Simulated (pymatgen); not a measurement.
# Powder pattern of Ga

Gallium, orthorhombic, space group Cmce (No. 64); a = 4.523 Å, b = 7.661 Å and c = 4.524 Å. This is a computed pattern, not a measured one: kinematic X-ray intensities for X-rays of 0.4138 Å from 2° to 15°, with a B factor of 0.5 Å² and neutral spherical atoms. Lines under 0.5 % of the strongest are left out.

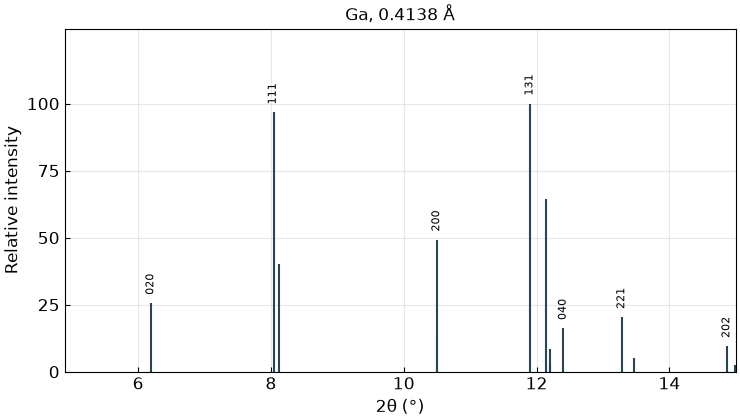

The strongest line is (131) at 2θ = 11.90°, which by Bragg's law belongs to a spacing of 1.996 Å. The next strongest, (111) at 8.04°, reaches 97 % of it. Towards low angles the pattern ends with (020) at 6.19°, from planes 3.830 Å apart. h + k is even for every line, because the cell is C-centred.

The nine strongest lines:

| 2θ (°) | d (Å) | hkl | planes | relative intensity |
| --- | --- | --- | --- | --- |
| 6.19 | 3.830 | 020 | 2 | 26 |
| 8.04 | 2.952 | 111 | 8 | 97 |
| 8.12 | 2.923 | 021 | 4 | 40 |
| 10.50 | 2.262 | 002 | 2 | 14 |
| 10.50 | 2.261 | 200 | 2 | 49 |
| 11.90 | 1.996 | 131 | 8 | 100 |
| 12.14 | 1.956 | 112 | 8 | 64 |
| 12.40 | 1.915 | 040 | 2 | 16 |
| 13.28 | 1.789 | 221 | 8 | 20 |

The run (pymatgen, X-ray powder pattern, Ga) took 1.2 s on 1 thread of Arm Neoverse V2, shared host.
